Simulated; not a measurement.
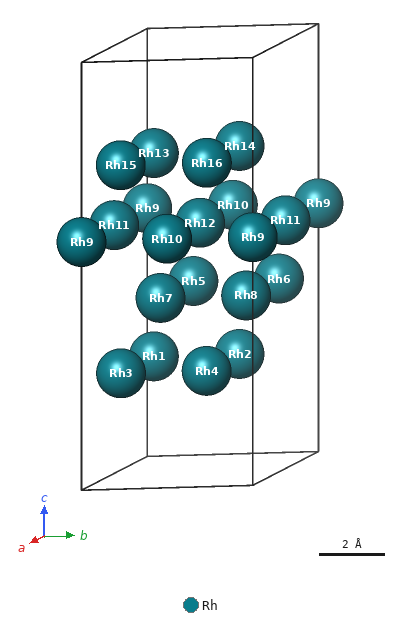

**Figure 1.** The structure as given in the input (spheres-only view of the cell of the calculation, with the vacuum cut short, seen slightly off an axis; atoms are numbered from 1 in the order of the input).

Run report: Rh, single-point calculation (part 1 of 2)

System: Rh (slab, 16 atoms in the cell).
Method: DFT PBE, scalar-relativistic, plane waves, PAW, no spin polarisation.

The structure derives from an entry of the Crystallography Open Database. It belongs to a series of runs on one base structure; here: the slab alone at its places under the adsorbate. Figures and captions count atoms from 1; the log counts them from 0 in places.

**Log**
```
Engine: dft, aarch64-unknown-linux-gnu
Pseudopotentials: kind: paw
Pseudopotential: Rh, paw, valence charge 17, recommended cutoff 420 eV (normal), Rh.paw
Functional definition: PBE
  parameter kappa = 0.804
  parameter beta = 0.06672455060314922
  exchange = pbe_x(kappa = kappa, mu = beta*pi^2/3)
  correlation = pbe_c(beta = beta)
Crystal: 16 atoms, lattice volume = 731.687 Å³
Basis set: ecut = 420 eV, 14227 PW (Γ), exchange–correlation on 72×72×400 points (8 copies of the dense FFT grid, shifted against one another)
Bands: 164, of which v1, the nominal top of the filled ones, is band 136 counted from 1 (135 counted from 0)
Symmetry: 6 space group operations
Space group: P3m1 (ITA 156), of the structure as read, at distance tolerance 9.0e-5 Å
k-points: 7 of 36 (time reversal used)
Non-local potential: Rh, projectors of the file, l = 0: 3, l = 1: 2, l = 2: 2, l = 3: 1
PAW form: soft (Blöchl's): semilocal exchange-correlation on the pseudo side does not see the compensation charge
PAW one-centre angular grid: Rh, 590 points (default); XC on 64 Gauss nodes
Initial density: superposition of atomic densities (neutral atoms: chi_scale 0, normalization atom), corrected by the library's trained network
Initial wavefunctions: pseudopotential atomic-orbital guess
Functional: x = pbe(κ = 0.804, μ = 0.2195149727645171), c = pbe(β = 0.06672455060314922)
SCF iter   1: F=—  HF=-102439.757875 eV  |F-HF|=—  |Δ(HF+E_count)|=         —  Δρ=3.92e-3  dr2=1.57e-1  ethr=1.77e-3  p=0.001 e·Å  D=1.44e-4 V/Å  ΔV_dip=-0.00 eV  dr2_dipole=2.37e-2  V_vac-E_F(+/−)=4.96/4.97 eV  ⟨swp⟩=8.1  Hψ=5059  notcnv=0  defer=11
efield: sawtooth ramp at fractional position 0.9358 (placed from the atoms, in the widest stretch of the axis that holds none; the zero of the levels goes with the place), width 0.0400; the density the first Hamiltonian is built on has a dipole p = 0.001 e·Å; the dipole correction subtracts the counter field D = 1.44e-4 V/Å, which shifts the + side's vacuum level by -0.00 eV against the − side's; the planar-averaged density in the ramp window peaks in size at 1.3e-6 e/Å³
preconditioner: auto → LDOS  [metal: Δε(μ)=0.018 eV  Ē_g=5.379 eV  σ=0.100 eV  W_gap=0.10  n_scr=122 (ndim 8)  ℏωp=16.5 eV  f_vac=0.649  D(μ)=23.30/eV (n_scr^D=166)  β→1.0]
SCF iter   2: F=—  HF=-102439.769195 eV  |F-HF|=—  |Δ(HF+E_count)|=   1.13e-2  Δρ=1.38e-3  dr2=2.02e-2  ethr=5.78e-5  p=-0.000 e·Å  D=-1.17e-4 V/Å  ΔV_dip=0.00 eV  dr2_dipole=1.98e-3  V_vac-E_F(+/−)=5.16/5.16 eV  ⟨swp⟩=2.3  Hψ=2038  notcnv=0  defer=48
SCF iter   3: F=—  HF=-102439.769294 eV  |F-HF|=—  |Δ(HF+E_count)|=   9.87e-5  Δρ=7.57e-4  dr2=7.23e-3  ethr=7.44e-6  p=-0.000 e·Å  D=-3.46e-5 V/Å  ΔV_dip=0.00 eV  dr2_dipole=7.30e-6  V_vac-E_F(+/−)=5.15/5.15 eV  ⟨swp⟩=2.7  Hψ=1990  notcnv=0  defer=48
SCF iter   4: F=—  HF=-102439.767636 eV  |F-HF|=—  |Δ(HF+E_count)|=   1.66e-3  Δρ=1.44e-4  dr2=1.94e-4  ethr=2.66e-6  p=-0.000 e·Å  D=-2.93e-5 V/Å  ΔV_dip=0.00 eV  dr2_dipole=1.86e-6  V_vac-E_F(+/−)=5.16/5.15 eV  ⟨swp⟩=3.0  Hψ=1908  notcnv=0  defer=48
SCF iter   5: F=—  HF=-102439.767709 eV  |F-HF|=—  |Δ(HF+E_count)|=   7.28e-5  Δρ=4.89e-5  dr2=2.90e-5  ethr=7.14e-8  p=-0.000 e·Å  D=-2.08e-5 V/Å  ΔV_dip=0.00 eV  dr2_dipole=3.52e-8  V_vac-E_F(+/−)=5.16/5.16 eV  ⟨swp⟩=2.6  Hψ=2047  notcnv=0  defer=48
SCF iter   6: F=—  HF=-102439.767740 eV  |F-HF|=—  |Δ(HF+E_count)|=   3.11e-5  Δρ=1.55e-5  dr2=1.77e-6  ethr=1.07e-8  p=-0.000 e·Å  D=-2.00e-5 V/Å  ΔV_dip=0.00 eV  dr2_dipole=2.88e-8  V_vac-E_F(+/−)=5.16/5.16 eV  ⟨swp⟩=2.1  Hψ=1544  notcnv=0  defer=48
SCF iter   7: F=—  HF=-102439.767745 eV  |F-HF|=—  |Δ(HF+E_count)|=   4.94e-6  Δρ=5.30e-6  dr2=5.68e-7  ethr=6.49e-10  p=-0.000 e·Å  D=-1.95e-5 V/Å  ΔV_dip=0.00 eV  dr2_dipole=4.38e-9  V_vac-E_F(+/−)=5.16/5.15 eV  ⟨swp⟩=2.9  Hψ=2116  notcnv=0  defer=48
SCF iter   8: F=-102439.767746 eV  HF=-102439.767746 eV  |F-HF|=6.01e-8  |Δ(HF+E_count)|=   4.01e-7  Δρ=1.92e-6  dr2=4.41e-8  ethr=3.68e-11  p=-0.000 e·Å  D=-1.90e-5 V/Å  ΔV_dip=0.00 eV  dr2_dipole=5.55e-11  V_vac-E_F(+/−)=5.15/5.15 eV  ⟨swp⟩=14.7  Hψ=6142  notcnv=0
SCF 1 converged in 8 iterations: F = -102439.767746 eV  dr2 = 4.41e-8
  greatest PAW one-centre occupation: 1.000 electrons in one spin orbital (limit 2), on the Rh atom at site 11 (counted from 0), in its partial waves of l = 0
```

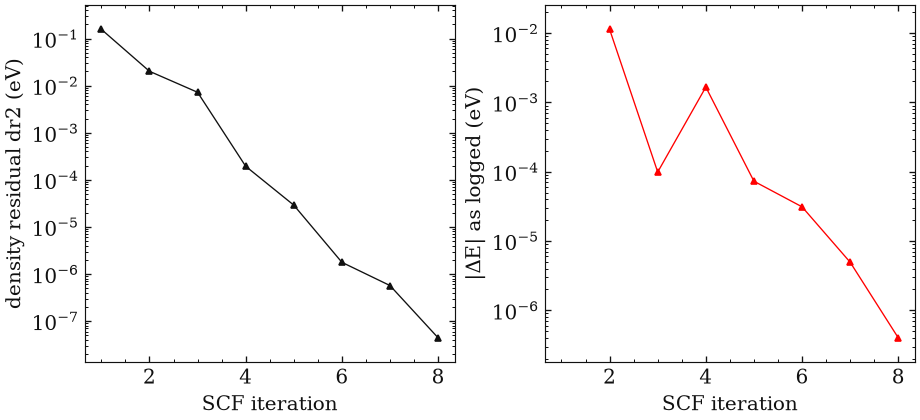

**Figure 2.** Convergence of the self-consistent field: density residual dr2 and size of the energy change against the SCF iteration. The residual falls at every step.

```
SCF converged after 8 iterations
Free energy (F): -102439.767746 eV
Harris-Foulkes:  -102439.767746 eV  (|F-HF|=6.01e-8)
Internal energy: -102439.646893 eV  (E = F + TS)
E sigma→0 (E₀):  -102439.707319 eV
Entropy (-TS):   -0.120853 eV (-7.553 meV/atom)
Fermi energy:    3.143929 eV
Dipole field:    D = -0.000014 V/Å  (p = -0.000056 e·Å, saw-weighted, corrected)
Work function:   Φ+ = 5.1543 eV   Φ− = 5.1539 eV
Levels:          The Fermi level and band energies are counted from a zero that moves with the ramp; work functions are not
--- Per-component energies (eV) ---
  E_band       = -6534.687799
  E_kinetic    = 9158.322804
  E_local      = -672816.478182  (includes V_loc(G=0)·N_el)
  E_nonlocal   = 5684.795087
  E_hartree    = 330111.649526
  E_xc         = -3538.940452
  E_vxc        = -4441.084457  (∫ρ·V_xc dr)
  E_paw        = -57394.269999  (= ΣΔE_a)
  E_vpaw       = -4343.453192  (= ΣTr[D̂ρ^β])
  E_aug_tail   = 0.013755  (compensation charges beyond the density's cutoff)
  E_efield     = 0.000000  (sawtooth field / dipole correction)
  E_vefield    = -0.000071  (∫n·V_field dr)
  E_ewald      = 286355.260568
  E_smearing   = -0.120853  (= −TS)
  E_closure    = -0.000000  (closes the sum)
  Σ components = -102439.767746   (vs F -102439.767746, Δ=0.00e0)
--- Forces (eV/Å), atoms counted from 1 ---
  atom   1  Rh     0.00000000     0.00000000     0.09481493
  atom   2  Rh    -0.01575950    -0.00909875     0.07563779
  atom   3  Rh     0.00000000     0.01819751     0.07563779
  atom   4  Rh     0.01575950    -0.00909875     0.07563779
  atom   5  Rh    -0.05646911     0.03260245     0.08644687
  atom   6  Rh     0.00000000    -0.06520491     0.08644687
  atom   7  Rh     0.05646911     0.03260245     0.08644687
  atom   8  Rh     0.00000000     0.00000000    -0.00471458
  atom   9  Rh    -0.04283825    -0.02473268    -0.15370823
  atom  10  Rh     0.00000000    -0.00000000    -0.04807548
  atom  11  Rh     0.04283825    -0.02473268    -0.15370823
  atom  12  Rh    -0.00000000     0.04946535    -0.15370823
  atom  13  Rh     0.00000000     0.00000000     0.97825044
  atom  14  Rh    -0.06691435    -0.03863302    -0.34847097
  atom  15  Rh    -0.00000000     0.07726604    -0.34847097
  atom  16  Rh     0.06691435    -0.03863302    -0.34847097
  max |Σ_I F_I| component: 8.31e-6 eV/Å
--- Band table (eV; the first three rows and the last of 7) ---
  k-point 0: bands = ["-75.7942", "-75.7404", "-75.7067", "-75.7067", "-75.6879", "-75.6879", "-75.6739", "-75.6532", "-75.3034", "-75.2464", "-75.1804", "-75.1749", "-75.1709", "-75.1709", "-75.1330", "-75.1330", "-43.9662", "-43.9431", "-43.9431", "-43.9263", "-43.8995", "-43.8995", "-43.8827", "-43.6765", "-43.6765", "-43.6397", "-43.5907", "-43.5907", "-43.5660", "-43.5472", "-43.5114", "-43.5012", "-43.5012", "-43.4252", "-43.4237", "-43.4237", "-43.4019", "-43.4019", "-43.3876", "-43.3876",
      "-43.3850", "-43.3657", "-43.3488", "-43.3488", "-43.3000", "-43.3000", "-43.0506", "-43.0371", "-43.0371", "-43.0260", "-43.0191", "-43.0191", "-42.9838", "-42.9592", "-42.9191", "-42.9147", "-42.9147", "-42.9031", "-42.8889", "-42.8889", "-42.8796", "-42.8796", "-42.8669", "-42.8669", "-4.3103", "-3.1669", "-2.8670", "-2.8670", "-2.8574", "-2.7007", "-2.6426", "-2.6134", "-2.6134", "-2.4948", "-2.4711", "-2.4711", "-2.4255", "-2.0882", "-2.0882", "-2.0571",
      "-1.8067", "-1.8067", "-1.7880", "-1.3396", "-1.3396", "-1.3256", "-0.3096", "-0.3008", "-0.3008", "-0.1308", "-0.1193", "-0.1193", "-0.0115", "0.0997", "0.0997", "0.1605", "0.2025", "0.2025", "0.3468", "0.3468", "0.3600", "0.6479", "0.6479", "0.7571", "0.7571", "1.1540", "1.1967", "1.1967", "1.2003", "1.3966", "1.3966", "1.4854", "1.7051", "1.7745", "1.7745", "2.1191", "2.1191", "2.4113", "2.4113", "2.6908",
      "2.6908", "2.6913", "2.8801", "2.8888", "2.8888", "3.1191", "3.1191", "3.2393", "3.4240", "3.4459", "3.4459", "3.4538", "3.4795", "3.4795", "3.5733", "3.5733", "3.6979", "3.7117", "3.7117", "3.8699", "3.8699", "3.8700", "4.1618", "4.1618", "4.1721", "4.2005", "4.2080", "4.2080", "4.2334", "4.9779", "4.9804", "4.9804", "6.5386", "6.5667", "6.5667", "7.0483", "7.0756", "7.0756", "7.3708", "7.4133",
      "7.4133", "8.1369", "8.1444", "8.6604"]
```

The PBE single point behind this (16 atoms in its input) took 21 s of wall time on 4 threads of Arm Neoverse V2, with a peak memory of 2.3 GiB. Launch command: `dft run input.yaml --threads 4 --pin off --max-ram 8847MiB --backend cpu --events-out ev --progress --plain --runs-dir out`. The host was shared, and the program was a development build.
